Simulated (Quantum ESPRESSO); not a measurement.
# Collinear magnetic orders of CrAgS2 with Quantum ESPRESSO, part 2 of 2

Wanted: the moments of CrAgS2 and the energy of each order that was tried.

Quantum ESPRESSO 7.5; LDA; plane waves with GBRV 1.5 LDA potentials, no spin-orbit coupling.

So far, absolute magnetization (μB): step 2 (run 1 (ferro +)) 3.22.

The database entry behind the starting cell differs from later determinations by our own check (c about 0.3 % short), so it need not match the best structure at ambient conditions.

## (3) Run 2 (antiferro q=(0,0,1/2) +−)

The cell is doubled to 8 atoms to hold this order. The wavevector q is in fractions of the reciprocal vectors of the crystal's primitive cell, as the cells of these inputs are built from it; moments change sign between cells as cos(2π q·R).

pw.in

```
&CONTROL
  calculation = 'scf'
  prefix = 'pwscf'
  outdir = './tmp'
  pseudo_dir = './pseudo'
  disk_io = 'nowf'
/
&SYSTEM
  ibrav = 0
  celldm(1) = 8
  nat = 8
  ntyp = 4
  ecutwfc = 40
  ecutrho = 280
  nbnd = 58
  occupations = 'smearing'
  smearing = 'fd'
  degauss = 0.00367493
  nspin = 2
  starting_magnetization(1) = 0.2143
  starting_magnetization(2) = -0.2143
  starting_magnetization(3) = 0
  starting_magnetization(4) = 0
/
&ELECTRONS
  conv_thr = 1.6d-08
  electron_maxstep = 150
  mixing_beta = 0.3
/
ATOMIC_SPECIES
Cr1    51.9961 cr_lda_v1.5.uspp.F.UPF
Cr2    51.9961 cr_lda_v1.5.uspp.F.UPF
Ag    107.8682 ag_lda_v1.4.uspp.F.UPF
S      32.0600 s_lda_v1.4.uspp.F.UPF
CELL_PARAMETERS alat
   0.4130705092666    0.2384863697119    1.6126450316025
  -0.4130705092666    0.2384863697119    1.6126450316025
   0.0000000000000   -0.9539454788947    3.2252900632050
ATOMIC_POSITIONS crystal
Cr1     0.0000000000    0.0000000000    0.0000000000
Cr2     0.0000000000    0.0000000000    0.5000000000
Ag      0.1560000000    0.1560000000    0.0780000000
Ag      0.1560000000    0.1560000000    0.5780000000
S       0.2713000000    0.2713000000    0.1356500000
S       0.2713000000    0.2713000000    0.6356500000
S       0.7341000000    0.7341000000    0.3670500000
S       0.7341000000    0.7341000000    0.8670500000
K_POINTS automatic
6 6 3 0 0 0
```

Run with:

```
$ OMP_NUM_THREADS=1 mpirun -n 4 pw.x -nk 4 -in pw.in > pw.out
```

What it wrote:

```text
[banner, memory and clock lines left out]
Program PWSCF v.7.5 starts

     Message from routine setup:
     using ibrav=0 with symmetry is DISCOURAGED, use correct ibrav instead

     bravais-lattice index     =            0
     lattice parameter (alat)  =       8.0000  a.u.
     unit-cell volume          =     976.0628 (a.u.)^3
     number of atoms/cell      =            8
     number of atomic types    =            4
     number of electrons       =        90.00
     number of Kohn-Sham states=           58
     kinetic-energy cutoff     =      40.0000  Ry
     charge density cutoff     =     280.0000  Ry
     scf convergence threshold =      1.6E-08
     mixing beta               =       0.3000
     number of iterations used =            8  plain     mixing
     Exchange-correlation=  SLA  PZ   NOGX NOGC
                           (   1   1   0   0   0   0   0)

     celldm(1)=   8.000000  celldm(2)=   0.000000  celldm(3)=   0.000000
     celldm(4)=   0.000000  celldm(5)=   0.000000  celldm(6)=   0.000000

     crystal axes: (cart. coord. in units of alat)
               a(1) = (   0.413071   0.238486   1.612645 )
               a(2) = (  -0.413071   0.238486   1.612645 )
               a(3) = (   0.000000  -0.953945   3.225290 )

     reciprocal axes: (cart. coord. in units 2 pi/alat)
               b(1) = (  1.210447  0.698852  0.206700 )
               b(2) = ( -1.210447  0.698852  0.206700 )
               b(3) = (  0.000000 -0.698852  0.103350 )

     PseudoPot. # 1 for Cr read from file:
     cr_lda_v1.5.uspp.F.UPF
     Pseudo is Ultrasoft + core correction, Zval = 14.0

     PseudoPot. # 2 for Cr read from file:
     cr_lda_v1.5.uspp.F.UPF
     Pseudo is Ultrasoft + core correction, Zval = 14.0

     PseudoPot. # 3 for Ag read from file:
     ag_lda_v1.4.uspp.F.UPF
     Pseudo is Ultrasoft + core correction, Zval = 19.0

     PseudoPot. # 4 for S  read from file:
     s_lda_v1.4.uspp.F.UPF
     Pseudo is Ultrasoft + core correction, Zval =  6.0

     atomic species   valence    mass     pseudopotential
     Cr1              14.00    51.99610     Cr( 1.00)
     Cr2              14.00    51.99610     Cr( 1.00)
     Ag               19.00   107.86820     Ag( 1.00)
     S                 6.00    32.06000     S ( 1.00)

     Starting magnetic structure
     atomic species   magnetization
     Cr1             0.214
     Cr2            -0.214
     Ag              0.000
     S               0.000

      2 Sym. Ops. (no inversion) found

   Cartesian axes

     site n.     atom                  positions (alat units)
         1        Cr1    tau(   1) = (   0.0000000   0.0000000   0.0000000  )
         2        Cr2    tau(   2) = (   0.0000000  -0.4769727   1.6126450  )
         3        Ag     tau(   3) = (  -0.0000000  -0.0000000   0.7547179  )
         4        Ag     tau(   4) = (  -0.0000000  -0.4769727   2.3673629  )
         5        S      tau(   5) = (   0.0000000  -0.0000000   1.3125318  )
         6        S      tau(   6) = (   0.0000000  -0.4769727   2.9251768  )
         7        S      tau(   7) = (   0.0000000  -0.0000000   3.5515282  )
         8        S      tau(   8) = (   0.0000000  -0.4769727   5.1641732  )

     number of k points=    34  Fermi-Dirac smearing, width (Ry)=  0.0037
                       cart. coord. in units 2pi/alat
        k(    1) = (   0.0000000   0.0000000   0.0000000), wk =   0.0092593
        k(    2) = (   0.0000000  -0.2329507   0.0344500), wk =   0.0185185
        k(    3) = (  -0.2017412   0.1164753   0.0344500), wk =   0.0370370
        k(    4) = (  -0.2017412  -0.1164753   0.0688999), wk =   0.0370370
        k(    5) = (  -0.2017412   0.3494260   0.0000000), wk =   0.0370370
        [... 29 further k-points ...]

     Dense  grid:    77257 G-vectors     FFT dimensions: (  72,  72, 144)

     Smooth grid:    33311 G-vectors     FFT dimensions: (  60,  60, 120)

     Check: negative core charge=   -0.000003
     Generating pointlists ...
     new r_m :   0.2325 (alat units)  1.8597 (a.u.) for type    1
     new r_m :   0.2325 (alat units)  1.8597 (a.u.) for type    2
     new r_m :   0.2301 (alat units)  1.8408 (a.u.) for type    3
     new r_m :   0.2301 (alat units)  1.8408 (a.u.) for type    4

     Initial potential from superposition of free atoms

     starting charge      86.9998, renormalised to      90.0000

     negative rho (up, down):  6.478E-04 6.478E-04
     Starting wfcs are   62 randomized atomic wfcs

     Self-consistent Calculation

     iteration #  1     ecut=    40.00 Ry     beta= 0.30
     Davidson diagonalization with overlap
     ethr =  1.00E-02,  avg # of iterations =  5.7

     negative rho (up, down):  6.133E-06 6.159E-06

     total energy              =    -985.04501479 Ry
     estimated scf accuracy    <     120.93418712 Ry

     total magnetization       =    -0.00 Bohr mag/cell
     absolute magnetization    =     1.16 Bohr mag/cell

     iteration #  2     ecut=    40.00 Ry     beta= 0.30
     Davidson diagonalization with overlap
     ethr =  1.00E-02,  avg # of iterations =  5.0

     negative rho (up, down):  1.197E-04 1.197E-04

     total energy              =   -1033.22704290 Ry
     estimated scf accuracy    <     213.73602986 Ry

     total magnetization       =    -0.00 Bohr mag/cell
     absolute magnetization    =     0.21 Bohr mag/cell

     [... further iterations left out ...]

     iteration # 22     ecut=    40.00 Ry     beta= 0.30
     Davidson diagonalization with overlap
     ethr =  2.06E-10,  avg # of iterations =  4.1

     negative rho (up, down):  2.691E-03 2.691E-03

     total energy              =   -1038.97099878 Ry
     estimated scf accuracy    <       0.00000006 Ry

     total magnetization       =     0.00 Bohr mag/cell
     absolute magnetization    =     6.14 Bohr mag/cell

     iteration # 23     ecut=    40.00 Ry     beta= 0.30
     Davidson diagonalization with overlap
     ethr =  6.70E-11,  avg # of iterations =  2.4

     negative rho (up, down):  2.691E-03 2.691E-03

     Magnetic moment per site  (integrated on atomic sphere of radius R)
     atom   1 (R=0.232)  charge= 11.8657  magn=  2.5227
     atom   2 (R=0.232)  charge= 11.8658  magn= -2.5226
     atom   3 (R=0.230)  charge= 16.3911  magn=  0.0038
     atom   4 (R=0.230)  charge= 16.3911  magn= -0.0038
     atom   5 (R=0.230)  charge=  3.9979  magn= -0.0197
     atom   6 (R=0.230)  charge=  3.9979  magn=  0.0197
     atom   7 (R=0.230)  charge=  3.9676  magn=  0.0111
     atom   8 (R=0.230)  charge=  3.9676  magn= -0.0112

     End of self-consistent calculation

     [... lines left out ...]
     the Fermi energy is    10.2826 ev

!    total energy              =   -1038.97099880 Ry
     estimated scf accuracy    <          8.3E-09 Ry
     smearing contrib. (-TS)   =      -0.00001860 Ry
     internal energy E=F+TS    =   -1038.97098021 Ry

     The total energy is F=E-TS. E is the sum of the following terms:
     one-electron contribution =    -568.74598787 Ry
     hartree contribution      =     316.54286940 Ry
     xc contribution           =    -135.32908242 Ry
     ewald contribution        =    -651.43877931 Ry

     total magnetization       =     0.00 Bohr mag/cell
     absolute magnetization    =     6.14 Bohr mag/cell

     convergence has been achieved in  23 iterations
```

It took 7.9 min on 4 MPI ranks of Arm Neoverse V2, shared host; peak memory 1.2 GiB.

Spin moment in the atom's sphere by atom:

| atom | spin moment in the atom's sphere (μB) |
| --- | --- |
| Cr1 | 2.52 |
| Cr2 | -2.52 |
| Ag3 | 0.00 |
| Ag4 | 0.00 |
| S5 | -0.02 |
| S6 | 0.02 |
| S7 | 0.01 |
| S8 | -0.01 |

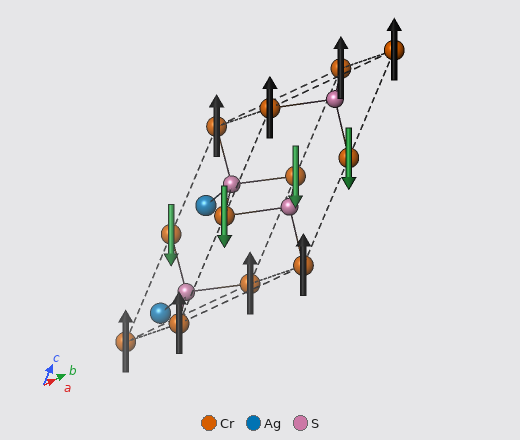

Spin moment in the atom's sphere as arrows, the longest 2.52 μB. Up and down stand for the sign. Arrows give size and sign along the axis of quantisation, drawn up and down the page. The two directions have two colours. Bonds to atoms that aren't drawn are left out. Some periodic images of atoms are drawn too.

Read from the output:

```
smearing term TS       : 2.53e-4 eV
magnetization          : 0 μB
absolute magnetization : 6.141 μB
final state            : antiferromagnetic
```

## (4) Run 3 (no spin polarisation)

pw.in

```
&CONTROL
  calculation = 'scf'
  prefix = 'pwscf'
  outdir = './tmp'
  pseudo_dir = './pseudo'
  disk_io = 'nowf'
/
&SYSTEM
  ibrav = 0
  celldm(1) = 8
  nat = 4
  ntyp = 3
  ecutwfc = 40
  ecutrho = 280
  nbnd = 31
  occupations = 'smearing'
  smearing = 'fd'
  degauss = 0.00367493
/
&ELECTRONS
  conv_thr = 8d-09
  electron_maxstep = 150
  mixing_beta = 0.3
/
ATOMIC_SPECIES
Cr     51.9961 cr_lda_v1.5.uspp.F.UPF
Ag    107.8682 ag_lda_v1.4.uspp.F.UPF
S      32.0600 s_lda_v1.4.uspp.F.UPF
CELL_PARAMETERS alat
   0.4130705092666    0.2384863697119    1.6126450316025
  -0.4130705092666    0.2384863697119    1.6126450316025
   0.0000000000000   -0.4769727394473    1.6126450316025
ATOMIC_POSITIONS crystal
Cr      0.0000000000    0.0000000000    0.0000000000
Ag      0.1560000000    0.1560000000    0.1560000000
S       0.2713000000    0.2713000000    0.2713000000
S       0.7341000000    0.7341000000    0.7341000000
K_POINTS automatic
6 6 6 0 0 0
```

What it wrote:

```text
     [... lines left out ...]
Program PWSCF v.7.5 starts
     [... lines left out ...]
     number of atoms/cell      =            4
     [... lines left out ...]
     number of electrons       =        45.00
     number of Kohn-Sham states=           31
     kinetic-energy cutoff     =      40.0000  Ry
     charge density cutoff     =     280.0000  Ry
     scf convergence threshold =      8.0E-09
     [... lines left out ...]
      6 Sym. Ops. (no inversion) found
     [... lines left out ...]
     number of k points=    32  Fermi-Dirac smearing, width (Ry)=  0.0037
     [... lines left out ...]
     iteration # 18     ecut=    40.00 Ry     beta= 0.30
     [... lines left out ...]
     the Fermi energy is    10.3237 ev
!    total energy              =    -519.42712724 Ry
     estimated scf accuracy    <          2.6E-09 Ry
     smearing contrib. (-TS)   =      -0.00438778 Ry
     [... lines left out ...]
     convergence has been achieved in  18 iterations
```

Run time: 44 s. Hardware: 4 MPI ranks; peak memory 0.45 GiB.

Numbers from this step:

| Property | Result |
| --- | --- |
| smearing term TS | 0.05970 eV |
| final state | non-magnetic (no spin polarisation) |

## (5) Ranking

An order is kept where moments of 0.15 μB or more survive with the typed signs; meshes match where a doubled cell samples the same k points as the first cell.

Orders:

| start | final state | typed order kept | energy over the lowest (meV a seeded atom) | largest site moment (μB) | net moment (μB a cell of the first run) | mesh matched | CPU time (s) |
| --- | --- | --- | --- | --- | --- | --- | --- |
| ferro + | ferromagnetic | yes | 3.774 | 2.648 | 2.998 | yes | 370.8 |
| antiferro q=(0,0,1/2) +- | antiferromagnetic | yes | 0 | 2.523 | 0 | yes | 1889 |
| no spin polarisation | non-magnetic | - | 794.2 | 0 | 0 | yes | 177.1 |

## (6) Outcome

```yaml
lowest_state_found: antiferromagnetic (from antiferro q=(0,0,1/2) +-)
largest_site_moment: 2.52 μB
next_state_with_moments: ferromagnetic, 3.77 meV a seeded atom higher
state_without_moments: 794 meV a seeded atom higher
```

In words: Forming the moments gains more than four times the spread of the orders, as local moments do. Only these 3 starts were compared; other wavevectors, canted and longer-period orders were not. No Hubbard term acts here. In such compounds local and semilocal functionals without one often delocalise the d electrons, and can shrink or lose moments and miss the size, sign and order of the couplings.

[Logs and program files are shortened in this print: banners, set-up blocks, solver, clock and traceback lines can be left out without a mark of their own.]

[Logs are printed without paths, hosts, clocks, repeated set-up lines and the standing remarks that a program may print on its own settings, such as how far it seeks lower states.]

[Hosts, paths, dates, database ids (printed as entryN), source tags and the programs' standing remarks are cut or masked in the printed files.]

[Where a cell is said to come from a database of computed structures, the database is the Materials Project.]
